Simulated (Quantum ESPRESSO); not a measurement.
# Bands by layer and vacuum level of monolayer T-NbTe2

Aim: the bands that angle-resolved photoemission would see on monolayer T-NbTe2, and the vacuum level. The plain 1×1 cell leaves out the charge-density wave that the real sheet forms. Spin–orbit coupling is left out of the bands unless a step names it.

Method: DFT, PBEsol, plane waves, ultrasoft GBRV pseudopotentials, scalar-relativistic, in the first sound run; inputs show where later runs differ, in Quantum ESPRESSO 7.5.

### Step 1. The structure

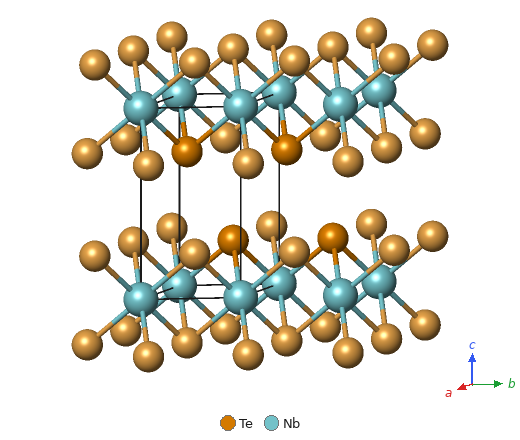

Start, viewed slightly off an axis; tellurium orange, niobium teal. 1×2×1 cells are drawn. Some periodic images of atoms are drawn too.

### Step 2. The crystal that the slab is cut from

The crystal itself, as given and without relaxation, is the reference for what the surface changes.

Input file scf.in:

```
&control
  calculation = 'scf'
  prefix = 'pes'
  outdir = './tmp'
  pseudo_dir = './pp'
  tprnfor = .true.
  tstress = .true.
/
&system
  ibrav = 0
  nat = 3
  ntyp = 2
  ecutwfc = 40.0
  ecutrho = 200.0
  occupations = 'smearing'
  nbnd = 17
  smearing = 'fd'
  degauss = 0.00367
/
&electrons
  conv_thr = 1.8e-08
  mixing_beta = 0.5
  electron_maxstep = 120
/
ATOMIC_SPECIES
Te 127.6000 te_pbesol_v1.uspp.F.UPF
Nb 92.9064 nb_pbesol_v1.uspp.F.UPF
CELL_PARAMETERS angstrom
 3.720464079 0.000000000 0.000000000
 -1.860232040 3.222016406 0.000000000
 0.000000000 0.000000000 7.148266468
ATOMIC_POSITIONS crystal
Te 0.333333333 0.666666667 0.254367770
Te 0.666666667 0.333333333 0.745632230
Nb 0.000000000 0.000000000 0.000000000
K_POINTS automatic
6 6 4 0 0 0
```

The run is started by

```console
OMP_NUM_THREADS=1 mpirun -n 4 pw.x -nk 4 -in scf.in > scf.out
```

The program printed:

```text
Program PWSCF v.7.5 starts

     This program is part of the open-source Quantum ESPRESSO suite
     for quantum simulation of materials; please cite
         "P. Giannozzi et al., J. Phys.:Condens. Matter 21 395502 (2009);
         "P. Giannozzi et al., J. Phys.:Condens. Matter 29 465901 (2017);
         "P. Giannozzi et al., J. Chem. Phys. 152 154105 (2020);
          URL
     in publications or presentations arising from this work. More details at

     Parallel version (MPI & OpenMP), running on       4 processor cores
     Number of MPI processes:                 4
     Threads/MPI process:                     1

     MPI processes distributed on     1 nodes
     353353 MiB available memory on the printing compute node when the environment starts

     Current dimensions of program PWSCF are:
     Max number of different atomic species (ntypx) = 10
     Max number of k-points (npk) =  40000
     Max angular momentum in pseudopotentials (lmaxx) =  4
     Message from routine setup:
     using ibrav=0 with symmetry is DISCOURAGED, use correct ibrav instead

     K-points division:     npool     =       4
     Subspace diagonalization in iterative solution of the eigenvalue problem:
     a serial algorithm will be used

     G-vector sticks info
     --------------------
     sticks:   dense  smooth     PW     G-vecs:    dense   smooth      PW
     Sum         673     547    163                27601    19753    3287

     Using Slab Decomposition

     bravais-lattice index     =            0
     lattice parameter (alat)  =       7.0307  a.u.
     unit-cell volume          =     578.2587 (a.u.)^3
     number of atoms/cell      =            3
     number of atomic types    =            2
     number of electrons       =        25.00
     number of Kohn-Sham states=           17
     kinetic-energy cutoff     =      40.0000  Ry
     charge density cutoff     =     200.0000  Ry
     scf convergence threshold =      1.8E-08
     mixing beta               =       0.5000
     number of iterations used =            8  plain     mixing
     Exchange-correlation= SLA  PW   PSX  PSC
                           (   1   4  10   8   0   0   0)

     celldm(1)=   7.030658  celldm(2)=   0.000000  celldm(3)=   0.000000
     celldm(4)=   0.000000  celldm(5)=   0.000000  celldm(6)=   0.000000

     crystal axes: (cart. coord. in units of alat)
               a(1) = (   1.000000   0.000000   0.000000 )
               a(2) = (  -0.500000   0.866025   0.000000 )
               a(3) = (   0.000000   0.000000   1.921337 )

     reciprocal axes: (cart. coord. in units 2 pi/alat)
               b(1) = (  1.000000  0.577350 -0.000000 )
               b(2) = (  0.000000  1.154701  0.000000 )
               b(3) = (  0.000000 -0.000000  0.520471 )

     PseudoPot. # 1 for Te read from file:
     ./pp/te_pbesol_v1.uspp.F.UPF
     Pseudo is Ultrasoft + core correction, Zval =  6.0
     Generated by new atomic code, or converted to UPF format
     Using radial grid of  891 points,  5 beta functions with:
                l(1) =   0
                l(2) =   0
                l(3) =   1
                l(4) =   1
                l(5) =   2
     Q(r) pseudized with  6 coefficients,  rinner =    1.800   1.800   1.800
                                                       1.800   1.800

     PseudoPot. # 2 for Nb read from file:
     ./pp/nb_pbesol_v1.uspp.F.UPF
     Pseudo is Ultrasoft + core correction, Zval = 13.0
     Generated by new atomic code, or converted to UPF format
     Using radial grid of  887 points,  6 beta functions with:
                l(1) =   0
                l(2) =   0
                l(3) =   1
                l(4) =   1
                l(5) =   2
                l(6) =   2
     Q(r) pseudized with  6 coefficients,  rinner =    1.000   1.000   1.000
                                                       1.000   1.000

     atomic species   valence    mass     pseudopotential
     Te                6.00   127.60000     Te( 1.00)
     Nb               13.00    92.90640     Nb( 1.00)

     12 Sym. Ops., with inversion, found

   Cartesian axes

     site n.     atom                  positions (alat units)
         1        Te     tau(   1) = (  -0.0000000   0.5773503   0.4887263  )
         2        Te     tau(   2) = (   0.5000000   0.2886751   1.4326110  )
         3        Nb     tau(   3) = (   0.0000000   0.0000000   0.0000000  )

     number of k points=    24  Fermi-Dirac smearing, width (Ry)=  0.0037
                       cart. coord. in units 2pi/alat
        k(    1) = (   0.0000000   0.0000000   0.0000000), wk =   0.0138889
        k(    2) = (   0.0000000   0.0000000   0.1301177), wk =   0.0277778
        k(    3) = (   0.0000000   0.0000000  -0.2602354), wk =   0.0138889
        k(    4) = (   0.0000000   0.1924501   0.0000000), wk =   0.0833333
        k(    5) = (   0.0000000   0.1924501   0.1301177), wk =   0.0833333
        k(    6) = (   0.0000000   0.1924501  -0.2602354), wk =   0.0833333
        k(    7) = (   0.0000000   0.3849002   0.0000000), wk =   0.0833333
        k(    8) = (   0.0000000   0.3849002   0.1301177), wk =   0.0833333
        k(    9) = (   0.0000000   0.3849002  -0.2602354), wk =   0.0833333
        k(   10) = (   0.0000000  -0.5773503   0.0000000), wk =   0.0416667
        k(   11) = (   0.0000000  -0.5773503   0.1301177), wk =   0.0833333
        k(   12) = (   0.0000000  -0.5773503  -0.2602354), wk =   0.0416667
        k(   13) = (   0.1666667   0.2886751   0.0000000), wk =   0.0833333
        k(   14) = (   0.1666667   0.2886751   0.1301177), wk =   0.1666667
        k(   15) = (   0.1666667   0.2886751  -0.2602354), wk =   0.0833333
        k(   16) = (   0.1666667   0.4811252   0.0000000), wk =   0.1666667
        k(   17) = (   0.1666667   0.4811252   0.1301177), wk =   0.1666667
        k(   18) = (   0.1666667   0.4811252  -0.2602354), wk =   0.1666667
        k(   19) = (   0.3333333   0.5773503   0.0000000), wk =   0.0277778
        k(   20) = (   0.3333333   0.5773503   0.1301177), wk =   0.0555556
        k(   21) = (   0.3333333   0.5773503  -0.2602354), wk =   0.0277778
        k(   22) = (   0.0000000   0.1924501  -0.1301177), wk =   0.0833333
        k(   23) = (   0.0000000   0.3849002  -0.1301177), wk =   0.0833333
        k(   24) = (  -0.1666667   0.4811252  -0.1301177), wk =   0.1666667

     Dense  grid:    27601 G-vectors     FFT dimensions: (  32,  32,  64)

     Smooth grid:    19753 G-vectors     FFT dimensions: (  30,  30,  60)

     Estimated max dynamical RAM per process >      46.49 MB

     Estimated total dynamical RAM >     165.76 MB

[...]
total cpu time spent up to now is        2.1 secs

     total energy              =    -170.88258526 Ry
     estimated scf accuracy    <       0.04836325 Ry

     iteration #  4     ecut=    40.00 Ry     beta= 0.50
     Davidson diagonalization with overlap
     ethr =  1.93E-04,  avg # of iterations =  1.0

     total cpu time spent up to now is        2.3 secs

     total energy              =    -170.88549726 Ry
     estimated scf accuracy    <       0.00262123 Ry

     iteration #  5     ecut=    40.00 Ry     beta= 0.50
     Davidson diagonalization with overlap
     ethr =  1.05E-05,  avg # of iterations =  2.6

     total cpu time spent up to now is        2.5 secs

     total energy              =    -170.88588935 Ry
     estimated scf accuracy    <       0.00072018 Ry

     iteration #  6     ecut=    40.00 Ry     beta= 0.50
     Davidson diagonalization with overlap
     ethr =  2.88E-06,  avg # of iterations =  1.6

     total cpu time spent up to now is        2.7 secs

     total energy              =    -170.88601370 Ry
     estimated scf accuracy    <       0.00004665 Ry

     iteration #  7     ecut=    40.00 Ry     beta= 0.50
     Davidson diagonalization with overlap
     ethr =  1.87E-07,  avg # of iterations =  1.8

     total cpu time spent up to now is        2.9 secs

     total energy              =    -170.88602195 Ry
     estimated scf accuracy    <       0.00000025 Ry

     iteration #  8     ecut=    40.00 Ry     beta= 0.50
     Davidson diagonalization with overlap
     ethr =  9.85E-10,  avg # of iterations =  6.2

     total cpu time spent up to now is        3.2 secs

     total energy              =    -170.88602271 Ry
     estimated scf accuracy    <       0.00000002 Ry

     iteration #  9     ecut=    40.00 Ry     beta= 0.50
     Davidson diagonalization with overlap
     ethr =  9.79E-11,  avg # of iterations =  2.5

     total cpu time spent up to now is        3.5 secs

     total energy              =    -170.88602271 Ry
     estimated scf accuracy    <       0.00000002 Ry

     iteration # 10     ecut=    40.00 Ry     beta= 0.50
     Davidson diagonalization with overlap
     ethr =  7.26E-11,  avg # of iterations =  2.0

     total cpu time spent up to now is        3.7 secs

     End of self-consistent calculation

          k = 0.0000 0.0000 0.0000 (  2445 PWs)   bands (ev):

   -46.9319 -23.0076 -23.0076 -22.9731  -4.1107  -2.9843   3.0184   6.2431
     6.2431   7.7473   7.9839   8.4516   8.4516   9.3659   9.3659  11.9028
    11.9028

          k = 0.0000 0.0000 0.1301 (  2463 PWs)   bands (ev):

   -46.9319 -23.0076 -23.0076 -22.9731  -4.0112  -3.1465   3.4333   6.2532
     6.2532   6.4952   8.4478   8.4478   8.6819   9.2940   9.2940  12.0430
    12.0430

          k = 0.0000 0.0000-0.2602 (  2476 PWs)   bands (ev):

   -46.9319 -23.0076 -23.0076 -22.9731  -3.8598  -3.3574   4.1048   5.4807
     6.2634   6.2634   8.4440   8.4440   8.8976   9.2266   9.2266  12.1845
    12.1845

          k = 0.0000 0.1925 0.0000 (  2462 PWs)   bands (ev):

   -46.9299 -23.0375 -23.0145 -22.9664  -3.7860  -2.8338   3.4335   5.4699
     6.3340   6.7331   7.7969   7.8564   8.0273   9.2021   9.7568  11.2193
    11.7885

          k = 0.0000 0.1925 0.1301 (  2454 PWs)   bands (ev):

   -46.9299 -23.0375 -23.0145 -22.9664  -3.6968  -2.9672   3.7622   5.3603
     6.3144   6.5840   7.1600   7.8220   8.4041   9.6237   9.8581  11.0365
    11.5884

          k = 0.0000 0.1925-0.2602 (  2444 PWs)   bands (ev):

   -46.9299 -23.0375 -23.0145 -22.9664  -3.5413  -3.1700   4.4767   4.8237
     6.3389   6.5477   6.7579   7.7698   8.4410   9.8020   9.8946  10.8463
    11.7709

          k = 0.0000 0.3849 0.0000 (  2474 PWs)   bands (ev):

   -46.9258 -23.0967 -23.0284 -22.9531  -2.9833  -2.4899   4.1125   4.4926
     4.7973   6.2011   6.6051   7.5085   7.7812   9.6917   9.7520  11.8682
    12.0238

          k = 0.0000 0.3849 0.1301 (  2465 PWs)   bands (ev):

   -46.9258 -23.0967 -23.0283 -22.9531  -2.9729  -2.4969   3.9167   4.3021
     5.1326   6.1397   7.0584   7.5281   7.6327   9.8157  10.1618  11.0404
    11.7029

          k = 0.0000 0.3849-0.2602 (  2476 PWs)   bands (ev):

[...]
11.5879

          k = 0.0000-0.5774 0.0000 (  2472 PWs)   bands (ev):

[...]
12.1532

          k = 0.0000-0.5774 0.1301 (  2462 PWs)   bands (ev):

[...]
11.8631

          k = 0.0000-0.5774-0.2602 (  2472 PWs)   bands (ev):

[...]
11.9634

          k = 0.1667 0.2887 0.0000 (  2473 PWs)   bands (ev):

[...]
12.2575

          k = 0.1667 0.2887 0.1301 (  2472 PWs)   bands (ev):

[...]
11.7902

          k = 0.1667 0.2887-0.2602 (  2470 PWs)   bands (ev):

[...]
11.2910

          k = 0.1667 0.4811 0.0000 (  2475 PWs)   bands (ev):

[...]
11.7398

          k = 0.1667 0.4811 0.1301 (  2479 PWs)   bands (ev):

[...]
11.6946

          k = 0.1667 0.4811-0.2602 (  2480 PWs)   bands (ev):

[...]
12.0989

          k = 0.3333 0.5774 0.0000 (  2475 PWs)   bands (ev):

[...]
10.9464

          k = 0.3333 0.5774 0.1301 (  2478 PWs)   bands (ev):

[...]
11.4251

          k = 0.3333 0.5774-0.2602 (  2484 PWs)   bands (ev):

   -46.9228 -23.0899 -23.0899 -22.9433  -2.1759  -2.1759   4.2280   4.2280
     4.2818   5.2436   5.9034   5.9034   9.2066   9.2066   9.5418  11.8913
    11.8913

          k = 0.0000 0.1925-0.1301 (  2454 PWs)   bands (ev):

   -46.9299 -23.0375 -23.0145 -22.9664  -3.6873  -2.9816   3.8170   5.3034
     6.3598   6.7554   7.0266   7.7429   8.3397   9.4894   9.7140  11.0554
    11.9652

          k = 0.0000 0.3849-0.1301 (  2465 PWs)   bands (ev):

   -46.9258 -23.0967 -23.0283 -22.9531  -2.8667  -2.6292   4.1565   4.5077
     5.0984   6.1145   6.1858   7.5323   7.8896   9.5537   9.7896  11.9082
    12.1907

          k =-0.1667 0.4811-0.1301 (  2479 PWs)   bands (ev):

   -46.9238 -23.1108 -23.0507 -22.9465  -2.3989  -2.3582   3.6351   4.2989
     5.3823   5.5625   5.9141   6.2448   8.8377   9.3811  10.1462  10.8586
    12.3829

     the Fermi energy is     8.4731 ev

!    total energy              =    -170.88602272 Ry
     estimated scf accuracy    <          7.7E-10 Ry
     smearing contrib. (-TS)   =      -0.00196167 Ry
     internal energy E=F+TS    =    -170.88406105 Ry

     The total energy is F=E-TS. E is the sum of the following terms:
     one-electron contribution =     -75.85216103 Ry
     hartree contribution      =      46.47670655 Ry
     xc contribution           =     -46.97290055 Ry
     ewald contribution        =     -94.53570602 Ry

     convergence has been achieved in  10 iterations

     Forces acting on atoms (cartesian axes, Ry/au):

     atom    1 type  1   force =     0.00000000    0.00000000   -0.00436962
     atom    2 type  1   force =     0.00000000    0.00000000    0.00436962
     atom    3 type  2   force =     0.00000000    0.00000000    0.00000000

     Total force =     0.006180     Total SCF correction =     0.000039

     Computing stress (Cartesian axis) and pressure

          total   stress  (Ry/bohr**3)                   (kbar)     P=      -32.02
  -0.00024701  -0.00000000  -0.00000000          -36.34       -0.00       -0.00
  -0.00000000  -0.00024701  -0.00000000           -0.00      -36.34       -0.00
  -0.00000000  -0.00000000  -0.00015891           -0.00       -0.00      -23.38

     XML data file, charge density, pseudopotentials, collected wavefunctions

     Called by init_run:

     Called by electrons:

     Called by c_bands:

     Called by *egterg:

     Called by h_psi:
                                        0.00s GPU  (     218 calls)

     General routines

     Parallel routines

=------------------------------------------------------------------------------=
   JOB DONE.
=------------------------------------------------------------------------------=
```

Elapsed: 4.7 s, on 4 MPI ranks of Intel Xeon 6975P-C (Granite Rapids), shared host; 18 s of CPU time.

This step gave:

* free energy: -2325.0228 eV
* Fermi energy: 8.473 eV
* pressure: -3.202 GPa

At this lattice the functional leaves a pressure of -3.2 GPa, which narrows the bands against the functional's own equilibrium.

The run ends at a pressure of -3.20 GPa, with forces up to 0.11 eV/Å.

(Continued in part 2 of 7.)

[Logs are printed without paths, hosts, clocks, repeated set-up lines and the standing remarks that a program may print on its own settings, such as how far it seeks lower states.]

[Hosts, paths, dates, database ids (printed as entryN), source tags and the programs' standing remarks are cut or masked in the printed files.]

[Maps of the electrostatic potential energy from the unnamed code leave out the sawtooth potential of an applied field or a dipole correction, so their vacuum need not be flat; work functions include it.]
